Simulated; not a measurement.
# Si: energy landscapes, part 2 of 2

The task, for Si: get the zone-centre phonons and freeze in mode 4 at growing amplitude.

DFT PBE, scalar-relativistic, plane waves, PAW.

## 10. x = 0.050 Å

Contents of input.yaml:

```yaml
crystal:
  lattice:
    - [-3.8512806395, 0.0, 0.0]
    - [0.0, 0.0, -6.3650227019]
    - [0.0, -6.6706137419, 0.0]
  atoms:
    - { symbol: Si, position: [0.5, 0.9370690601, 0.1741622289] }
    - { symbol: Si, position: [0.0, 0.9370690601, 0.6741622289] }
    - { symbol: Si, position: [0.0, 0.4370690601, 0.3258377711] }
    - { symbol: Si, position: [0.5, 0.4370690601, 0.8258377711] }
    - { symbol: Si, position: [0.5, 0.5629309399, 0.1591711045] }
    - { symbol: Si, position: [0.0, 0.5629309399, 0.6591711045] }
    - { symbol: Si, position: [0.0, 0.0629309399, 0.3408288955] }
    - { symbol: Si, position: [0.5, 0.0629309399, 0.8408288955] }
basis:
  ecutwfc: 420
kpoints:
  mp_grid: { grid: [10, 6, 6] }
hamiltonian:
  xc: pbe
scf:
  occupations: { method: gaussian, width: 0.05 }
output:
  forces: true
  stress: true
  eigenvalues: true
```

On the command line:

```console
$ dft run input.yaml --threads 2 --pin off --max-ram 5120MiB --backend cpu --events-out ev --progress --plain --runs-dir out
```

The log of the run, cut to the lines that bear on the results:

```text
Warning: RAYON_NUM_THREADS=2 ignored (pool sized by the plan → 2); use --threads N
[...]
Pseudopotentials: kind: paw
Pseudopotential: Si, paw, valence charge 4, recommended cutoff 420 eV (normal), Si.paw
Functional definition: PBE
[...]
Crystal: 8 atoms, lattice volume = 163.520 Å³
Basis set: ecut = 420 eV, 3203 PW (Γ), exchange–correlation on 54×90×90 points (8 copies of the dense FFT grid, shifted against one another)
Bands: 24, of which v1, the nominal top of the filled ones, is band 16 counted from 1 (15 counted from 0)
Symmetry: 8 space group operations
Space group: Cmc21 (ITA 36), of the structure as read, at distance tolerance 5.5e-5 Å
k-points: 96 of 360 (time reversal used)
[...]
SCF iter   1: F=—  HF=-5086.378962 eV  |F-HF|=—  |Δ(HF+E_count)|=         —  Δρ=1.16e-3  dr2=2.00e-3  ethr=1.77e-3  ⟨swp⟩=7.5  Hψ=13776  notcnv=0  defer=4
[...]
SCF iter   6: F=-5086.381144 eV  HF=-5086.381144 eV  |F-HF|=3.55e-11  |Δ(HF+E_count)|=   2.95e-8  Δρ=1.01e-6  dr2=2.10e-9  ethr=2.31e-10  ⟨swp⟩=6.3  Hψ=10709  notcnv=0
[...]
SCF converged after 6 iterations
Free energy (F): -5086.381144 eV
[...]
E sigma→0 (E₀):  -5086.381144 eV
Fermi energy:    6.480081 eV
[...]
--- Forces (eV/Å), atoms counted from 1 ---
  atom   1  Si     0.00000000     0.05418836     0.01363852
  atom   2  Si    -0.00000000     0.05418836     0.01363852
  atom   3  Si     0.00000000    -0.05418836     0.01363852
  atom   4  Si    -0.00000000    -0.05418836     0.01363852
  atom   5  Si     0.00000000    -0.05624446    -0.01363860
  atom   6  Si     0.00000000    -0.05624446    -0.01363860
  atom   7  Si    -0.00000000     0.05624446    -0.01363860
  atom   8  Si    -0.00000000     0.05624446    -0.01363860
[...]
--- Stress (GPa, compression-positive) ---
        0.027505       0.000000      -0.000000
        0.000000      -0.024165       0.000000
       -0.000000       0.000000      -0.107860
  P = ⅓ Tr σ = -0.0348 GPa (-0.348 kbar)
--- Band table (eV; the first three rows and the last of 96) ---
[... band rows left out ...]
[...]
```

Wall time 17 s (2 threads of Intel Xeon at 2.70GHz, shared host); peak memory 0.59 GiB.

## 11. Point x = 0.175 Å

Contents of input.yaml:

```yaml
crystal:
  lattice:
    - [-3.8512806395, 0.0, 0.0]
    - [0.0, 0.0, -6.3650227019]
    - [0.0, -6.6706137419, 0.0]
  atoms:
    - { symbol: Si, position: [0.5, 0.9370690601, 0.1929011343] }
    - { symbol: Si, position: [0.0, 0.9370690601, 0.6929011343] }
    - { symbol: Si, position: [0.0, 0.4370690601, 0.3070988657] }
    - { symbol: Si, position: [0.5, 0.4370690601, 0.8070988657] }
    - { symbol: Si, position: [0.5, 0.5629309399, 0.1404321991] }
    - { symbol: Si, position: [0.0, 0.5629309399, 0.6404321991] }
    - { symbol: Si, position: [0.0, 0.0629309399, 0.3595678009] }
    - { symbol: Si, position: [0.5, 0.0629309399, 0.8595678009] }
basis:
  ecutwfc: 420
kpoints:
  mp_grid: { grid: [10, 6, 6] }
hamiltonian:
  xc: pbe
scf:
  occupations: { method: gaussian, width: 0.05 }
output:
  forces: true
  stress: true
  eigenvalues: true
```

On the command line:

```console
$ dft run input.yaml --threads 2 --pin off --max-ram 5120MiB --backend cpu --events-out ev --progress --plain --runs-dir out
```

The log of the run, cut to the lines that bear on the results:

```text
[...]
SCF converged after 6 iterations
Free energy (F): -5086.249137 eV
[...]
E sigma→0 (E₀):  -5086.249137 eV
Fermi energy:    6.456946 eV
[...]
--- Forces (eV/Å), atoms counted from 1 ---
  atom   1  Si    -0.00000000     0.20594341     0.14454462
  atom   2  Si    -0.00000000     0.20594341     0.14454462
  atom   3  Si    -0.00000000    -0.20594341     0.14454462
  atom   4  Si    -0.00000000    -0.20594341     0.14454462
  atom   5  Si     0.00000000    -0.22656436    -0.14454490
  atom   6  Si     0.00000000    -0.22656436    -0.14454490
  atom   7  Si    -0.00000000     0.22656436    -0.14454490
  atom   8  Si    -0.00000000     0.22656436    -0.14454490
[...]
--- Stress (GPa, compression-positive) ---
        0.159877       0.000000      -0.000000
        0.000000      -0.382452      -0.000000
       -0.000000      -0.000000      -1.359404
  P = ⅓ Tr σ = -0.5273 GPa (-5.273 kbar)
--- Band table (eV; the first three rows and the last of 96) ---
  k-point 0: bands = ["-5.8072", "-3.6216", "-3.5854", "-2.1501", "-1.2702", "-0.8059", "0.2921", "1.7413", "3.2622", "3.3484", "4.8002", "4.8144", "4.8307", "6.0218", "6.0314", "6.1955", "6.7184", "7.4534", "8.3571", "8.4008", "8.5183", "8.5357", "9.0881"]
[...]
```

Run time: 21 s. Hardware: 2 threads of Intel Xeon at 2.70GHz, shared host; peak memory 0.59 GiB.

## 12. At x = 0.125 Å

Contents of input.yaml:

```yaml
crystal:
  lattice:
    - [-3.8512806395, 0.0, 0.0]
    - [0.0, 0.0, -6.3650227019]
    - [0.0, -6.6706137419, 0.0]
  atoms:
    - { symbol: Si, position: [0.5, 0.9370690601, 0.1854055721] }
    - { symbol: Si, position: [0.0, 0.9370690601, 0.6854055721] }
    - { symbol: Si, position: [0.0, 0.4370690601, 0.3145944279] }
    - { symbol: Si, position: [0.5, 0.4370690601, 0.8145944279] }
    - { symbol: Si, position: [0.5, 0.5629309399, 0.1479277613] }
    - { symbol: Si, position: [0.0, 0.5629309399, 0.6479277613] }
    - { symbol: Si, position: [0.0, 0.0629309399, 0.3520722387] }
    - { symbol: Si, position: [0.5, 0.0629309399, 0.8520722387] }
basis:
  ecutwfc: 420
kpoints:
  mp_grid: { grid: [10, 6, 6] }
hamiltonian:
  xc: pbe
scf:
  occupations: { method: gaussian, width: 0.05 }
output:
  forces: true
  stress: true
  eigenvalues: true
```

On the command line:

```console
$ dft run input.yaml --threads 2 --pin off --max-ram 5120MiB --backend cpu --events-out ev --progress --plain --runs-dir out
```

The log of the run, cut to the lines that bear on the results:

```text
Warning: RAYON_NUM_THREADS=2 ignored (pool sized by the plan → 2); use --threads N
[...]
[... 3 set-up lines as earlier in the session ...]
[...]
Crystal: 8 atoms, lattice volume = 163.520 Å³
Basis set: ecut = 420 eV, 3203 PW (Γ), exchange–correlation on 54×90×90 points (8 copies of the dense FFT grid, shifted against one another)
Bands: 24, of which v1, the nominal top of the filled ones, is band 16 counted from 1 (15 counted from 0)
[... 2 set-up lines as earlier in the session ...]
k-points: 96 of 360 (time reversal used)
[...]
SCF iter   1: F=—  HF=-5086.319300 eV  |F-HF|=—  |Δ(HF+E_count)|=         —  Δρ=1.18e-3  dr2=2.22e-3  ethr=1.77e-3  ⟨swp⟩=7.6  Hψ=13843  notcnv=0  defer=2
[...]
SCF iter   6: F=-5086.321381 eV  HF=-5086.321381 eV  |F-HF|=2.27e-11  |Δ(HF+E_count)|=   3.17e-8  Δρ=9.65e-7  dr2=1.95e-9  ethr=2.51e-10  ⟨swp⟩=6.3  Hψ=10699  notcnv=0
[...]
SCF converged after 6 iterations
Free energy (F): -5086.321381 eV
[...]
E sigma→0 (E₀):  -5086.321381 eV
Fermi energy:    6.469349 eV
[...]
--- Forces (eV/Å), atoms counted from 1 ---
  atom   1  Si    -0.00000000     0.14066910     0.07760739
  atom   2  Si    -0.00000000     0.14066910     0.07760739
  atom   3  Si     0.00000000    -0.14066910     0.07760739
  atom   4  Si     0.00000000    -0.14066910     0.07760739
  atom   5  Si     0.00000000    -0.15200490    -0.07760764
  atom   6  Si     0.00000000    -0.15200490    -0.07760764
  atom   7  Si    -0.00000000     0.15200490    -0.07760764
  atom   8  Si    -0.00000000     0.15200490    -0.07760764
[...]
--- Stress (GPa, compression-positive) ---
        0.091499       0.000000      -0.000000
        0.000000      -0.183917      -0.000000
       -0.000000      -0.000000      -0.726810
  P = ⅓ Tr σ = -0.2731 GPa (-2.731 kbar)
--- Band table (eV; the first three rows and the last of 96) ---
[... band rows left out ...]
[...]
```

Wall time 19 s (2 threads of Intel Xeon at 2.70GHz, shared host); peak memory 0.59 GiB.

## 13. x = 0.075 Å

Contents of input.yaml:

```yaml
crystal:
  lattice:
    - [-3.8512806395, 0.0, 0.0]
    - [0.0, 0.0, -6.3650227019]
    - [0.0, -6.6706137419, 0.0]
  atoms:
    - { symbol: Si, position: [0.5, 0.9370690601, 0.17791001] }
    - { symbol: Si, position: [0.0, 0.9370690601, 0.67791001] }
    - { symbol: Si, position: [0.0, 0.4370690601, 0.32208999] }
    - { symbol: Si, position: [0.5, 0.4370690601, 0.82208999] }
    - { symbol: Si, position: [0.5, 0.5629309399, 0.1554233234] }
    - { symbol: Si, position: [0.0, 0.5629309399, 0.6554233234] }
    - { symbol: Si, position: [0.0, 0.0629309399, 0.3445766766] }
    - { symbol: Si, position: [0.5, 0.0629309399, 0.8445766766] }
basis:
  ecutwfc: 420
kpoints:
  mp_grid: { grid: [10, 6, 6] }
hamiltonian:
  xc: pbe
scf:
  occupations: { method: gaussian, width: 0.05 }
output:
  forces: true
  stress: true
  eigenvalues: true
  write_density: true
  write_potential: true
  elf: true
  volumetric_format: npy
```

On the command line:

```console
$ dft run input.yaml --threads 2 --pin off --max-ram 5120MiB --backend cpu --events-out ev --progress --plain --runs-dir out
```

The log of the run, cut to the lines that bear on the results:

```text
[...]
SCF converged after 6 iterations
Free energy (F): -5086.367234 eV
[...]
E sigma→0 (E₀):  -5086.367234 eV
Fermi energy:    6.477904 eV
[...]
--- Forces (eV/Å), atoms counted from 1 ---
  atom   1  Si     0.00000000     0.08187912     0.02935260
  atom   2  Si     0.00000000     0.08187912     0.02935260
  atom   3  Si     0.00000000    -0.08187912     0.02935260
  atom   4  Si     0.00000000    -0.08187912     0.02935260
  atom   5  Si    -0.00000000    -0.08628093    -0.02935259
  atom   6  Si    -0.00000000    -0.08628093    -0.02935259
  atom   7  Si     0.00000000     0.08628093    -0.02935259
  atom   8  Si     0.00000000     0.08628093    -0.02935259
[...]
--- Stress (GPa, compression-positive) ---
        0.043144       0.000000      -0.000000
        0.000000      -0.060750       0.000000
       -0.000000       0.000000      -0.261303
  P = ⅓ Tr σ = -0.0930 GPa (-0.930 kbar)
--- Band table (eV; the first three rows and the last of 96) ---
  k-point 0: bands = ["-5.8182", "-3.6624", "-3.5786", "-2.1135", "-1.3171", "-0.8580", "0.3208", "1.6887", "3.2553", "3.3399", "4.7710", "4.7735", "4.8386", "5.9436", "6.2050", "6.2455", "6.7105", "7.2943", "8.2876", "8.2946", "8.5622", "8.5725", "9.2341", "9.4001"]
[...]
```

Run time: 28 s. Hardware: 2 threads of Intel Xeon at 2.70GHz, shared host; peak memory 0.6 GiB.

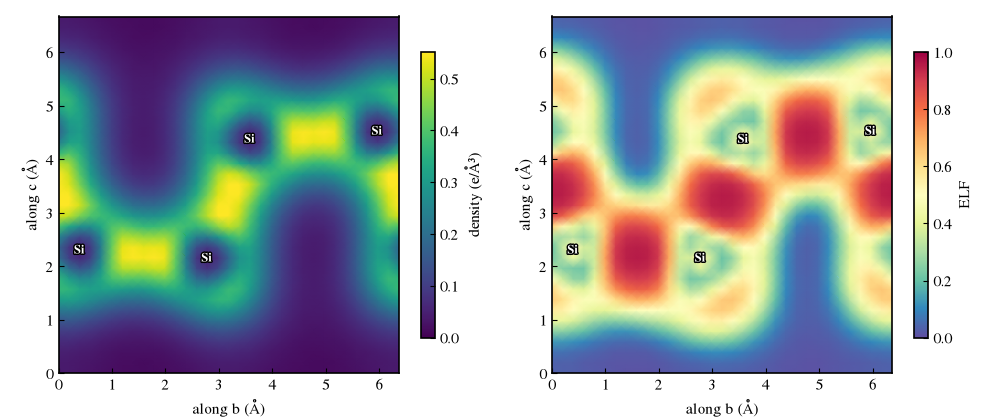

Density (left) and ELF (right) in a lattice plane of the grid's cell (edges 6.37 and 6.67 Å, at 0.000 of the third edge), which holds Si. Only atoms in the plane are labelled. Both are smooth fields of the valence electrons: close to the nuclei they are not physical.

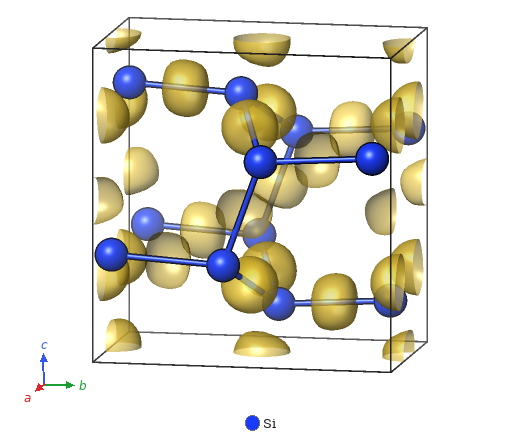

Surface of ELF = 0.85, drawn in one cell.

Maxima of ELF outside the ion cores: 0.95 on the Si–Si line, 1.1 Å from Si.

## 14. Point x = 0.025 Å

Contents of input.yaml:

```yaml
crystal:
  lattice:
    - [-3.8512806395, 0.0, 0.0]
    - [0.0, 0.0, -6.3650227019]
    - [0.0, -6.6706137419, 0.0]
  atoms:
    - { symbol: Si, position: [0.5, 0.9370690601, 0.1704144478] }
    - { symbol: Si, position: [0.0, 0.9370690601, 0.6704144478] }
    - { symbol: Si, position: [0.0, 0.4370690601, 0.3295855522] }
    - { symbol: Si, position: [0.5, 0.4370690601, 0.8295855522] }
    - { symbol: Si, position: [0.5, 0.5629309399, 0.1629188856] }
    - { symbol: Si, position: [0.0, 0.5629309399, 0.6629188856] }
    - { symbol: Si, position: [0.0, 0.0629309399, 0.3370811144] }
    - { symbol: Si, position: [0.5, 0.0629309399, 0.8370811144] }
basis:
  ecutwfc: 420
kpoints:
  mp_grid: { grid: [10, 6, 6] }
hamiltonian:
  xc: pbe
scf:
  occupations: { method: gaussian, width: 0.05 }
output:
  forces: true
  stress: true
  eigenvalues: true
```

On the command line:

```console
$ dft run input.yaml --threads 2 --pin off --max-ram 5120MiB --backend cpu --events-out ev --progress --plain --runs-dir out
```

The log of the run, cut to the lines that bear on the results:

```text
Warning: RAYON_NUM_THREADS=2 ignored (pool sized by the plan → 2); use --threads N
[...]
[... 3 set-up lines as earlier in the session ...]
[...]
Crystal: 8 atoms, lattice volume = 163.520 Å³
Basis set: ecut = 420 eV, 3203 PW (Γ), exchange–correlation on 54×90×90 points (8 copies of the dense FFT grid, shifted against one another)
Bands: 24, of which v1, the nominal top of the filled ones, is band 16 counted from 1 (15 counted from 0)
[... 2 set-up lines as earlier in the session ...]
k-points: 96 of 360 (time reversal used)
[...]
SCF iter   1: F=—  HF=-5086.387189 eV  |F-HF|=—  |Δ(HF+E_count)|=         —  Δρ=1.16e-3  dr2=1.96e-3  ethr=1.77e-3  ⟨swp⟩=7.6  Hψ=13758  notcnv=0  defer=6
[...]
SCF iter   6: F=-5086.389387 eV  HF=-5086.389387 eV  |F-HF|=4.37e-11  |Δ(HF+E_count)|=   2.89e-8  Δρ=1.02e-6  dr2=2.16e-9  ethr=2.28e-10  ⟨swp⟩=6.1  Hψ=10612  notcnv=0
[...]
SCF converged after 6 iterations
Free energy (F): -5086.389387 eV
[...]
E sigma→0 (E₀):  -5086.389387 eV
Fermi energy:    6.481130 eV
[...]
--- Forces (eV/Å), atoms counted from 1 ---
  atom   1  Si     0.00000000     0.02705063     0.00406002
  atom   2  Si     0.00000000     0.02705063     0.00406002
  atom   3  Si     0.00000000    -0.02705063     0.00406002
  atom   4  Si     0.00000000    -0.02705063     0.00406002
  atom   5  Si    -0.00000000    -0.02764754    -0.00405984
  atom   6  Si    -0.00000000    -0.02764754    -0.00405984
  atom   7  Si     0.00000000     0.02764754    -0.00405984
  atom   8  Si     0.00000000     0.02764754    -0.00405984
[...]
--- Stress (GPa, compression-positive) ---
        0.017988       0.000000      -0.000000
        0.000000      -0.002717       0.000000
       -0.000000       0.000000      -0.013848
  P = ⅓ Tr σ = 0.0005 GPa (0.005 kbar)
--- Band table (eV; the first three rows and the last of 96) ---
[... band rows left out ...]
[...]
```

Run time: 19 s. Hardware: 2 threads of Intel Xeon at 2.70GHz, shared host; peak memory 0.59 GiB.

## 15. Changed: eigensolver.kind davidson

Changes to input.yaml since step 14:

```diff
@@ -22,5 +22,6 @@
   occupations: { method: gaussian, width: 0.05 }
+  eigensolver: { kind: davidson }
 output:
   forces: true
+  eigenvalues: true
   stress: true
-  eigenvalues: true
```

On the command line:

```console
$ dft run input.yaml --threads 2 --pin off --max-ram 5120MiB --backend cpu --events-out ev --progress --plain --runs-dir out
```

The log of the run, cut to the lines that bear on the results:

```text
Warning: RAYON_NUM_THREADS=2 ignored (pool sized by the plan → 2); use --threads N
[...]
[... 3 set-up lines as earlier in the session ...]
[...]
Crystal: 8 atoms, lattice volume = 163.520 Å³
Basis set: ecut = 420 eV, 3203 PW (Γ), exchange–correlation on 54×90×90 points (8 copies of the dense FFT grid, shifted against one another)
Bands: 24, of which v1, the nominal top of the filled ones, is band 16 counted from 1 (15 counted from 0)
[... 2 set-up lines as earlier in the session ...]
k-points: 96 of 360 (time reversal used)
[...]
SCF iter   1: F=—  HF=-5086.387092 eV  |F-HF|=—  |Δ(HF+E_count)|=         —  Δρ=1.19e-3  dr2=2.03e-3  ethr=1.77e-3  ⟨swp⟩=10.6  Hψ=13270  notcnv=2
[...]
E sigma→0 (E₀):  -5086.389387 eV
Fermi energy:    6.481108 eV
[...]
--- Forces (eV/Å), atoms counted from 1 ---
  atom   1  Si    -0.00000000     0.02704905     0.00405555
  atom   2  Si     0.00000000     0.02704905     0.00405555
  atom   3  Si     0.00000000    -0.02704905     0.00405555
  atom   4  Si     0.00000000    -0.02704905     0.00405555
  atom   5  Si     0.00000000    -0.02764879    -0.00405537
  atom   6  Si     0.00000000    -0.02764879    -0.00405537
  atom   7  Si     0.00000000     0.02764879    -0.00405537
  atom   8  Si     0.00000000     0.02764879    -0.00405537
[...]
--- Stress (GPa, compression-positive) ---
        0.017851       0.000000      -0.000000
        0.000000      -0.002829       0.000000
       -0.000000       0.000000      -0.013670
  P = ⅓ Tr σ = 0.0005 GPa (0.005 kbar)
--- Band table (eV; the first three rows and the last of 96) ---
  k-point 0: bands = ["-5.8204", "-3.6707", "-3.5772", "-2.1058", "-1.3269", "-0.8687", "0.3267", "1.6781", "3.2538", "3.3379", "4.7651", "4.7654", "4.8403", "5.9259", "6.2511", "6.2559", "6.7088", "7.2523", "8.2732", "8.2739"]
[...]
```

Wall time 24 s (2 threads of Intel Xeon at 2.70GHz, shared host); peak memory 0.48 GiB.

```csv
run,ending,energy change,pressure (GPa),gap (eV),force (eV/Å),cycles,time
step 14,converged,0,0.0,0.45,0.03,6,19 s
variant,converged,0.0 meV/atom,0.0,0.45,0.03,6,24 s
```

Energy and cycle count are those of the reference, so the change (solver) left the result and the number of cycles as they were.

## 16. All points together

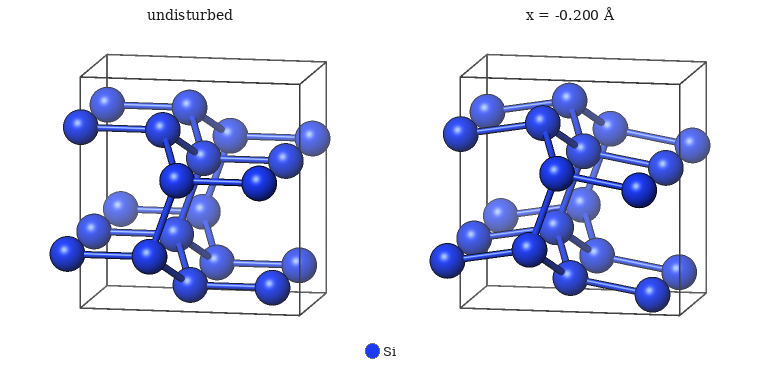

The undisturbed cell and the costliest point of the scan, at one scale, with neighbouring cells.

The scan, with free energies counted from the undisturbed cell:

```csv
x (Å),ΔE (meV/cell),force along the mode (eV/Å),pressure (GPa),gap on the mesh (eV)
-0.200,190.0,2.034,-0.7,0.54
-0.100,44.7,0.915,-0.2,0.48
0.000,0.0,0.000,0.0,0.45
0.025,2.7,-0.219,0.0,0.45
0.050,11.0,-0.442,0.0,0.46
0.075,24.9,-0.673,-0.1,0.46
0.125,70.7,-1.171,-0.3,0.49
0.150,103.4,-1.442,-0.4,0.50
0.175,143.0,-1.730,-0.5,0.52
```

Not run, since symmetry makes them alike: 0.200 repeats -0.200, -0.150 repeats 0.150, 0.100 repeats -0.100, -0.050 repeats 0.050. Energy, pressure and gap are the same there.

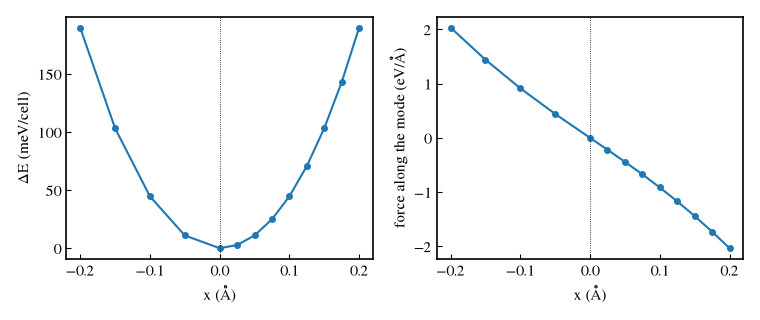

ΔE and force along the mode along the scan; points alike by symmetry are filled in.

## 17. What came out

The summary covers parts 1 to 2.

| quantity | value |
| --- | --- |
| modes | 24 from 0 to 498 cm⁻¹ |
| harmonic wavenumber of the mode (freezing in a mode) | 102 cm⁻¹ |
| the same from the force at an amplitude of 0.025 Å (freezing in a mode) | 103 cm⁻¹ |
| step 3, run with dispersion d4 (against step 2) | -324.6 meV/atom; the pressure goes from 0.0 to -2.5 GPa |
| step 7, run with accuracy high, ecutwfc left out (against step 6) | 0.0 meV/atom |
| step 15, run with eigensolver.kind davidson (against step 14) | 0.0 meV/atom |

**Reading.** Normal modes: the cell is stable against its own zone-centre modes, which says nothing of other wave vectors. Freezing in a mode: the force at the smallest amplitude gives 103 cm⁻¹ against 102 cm⁻¹ from the phonon run, so the curve is close to a parabola there. The undisturbed cell stays the lowest of the sampled points. The gap on the mesh stays between 0.45 and 0.54 eV.
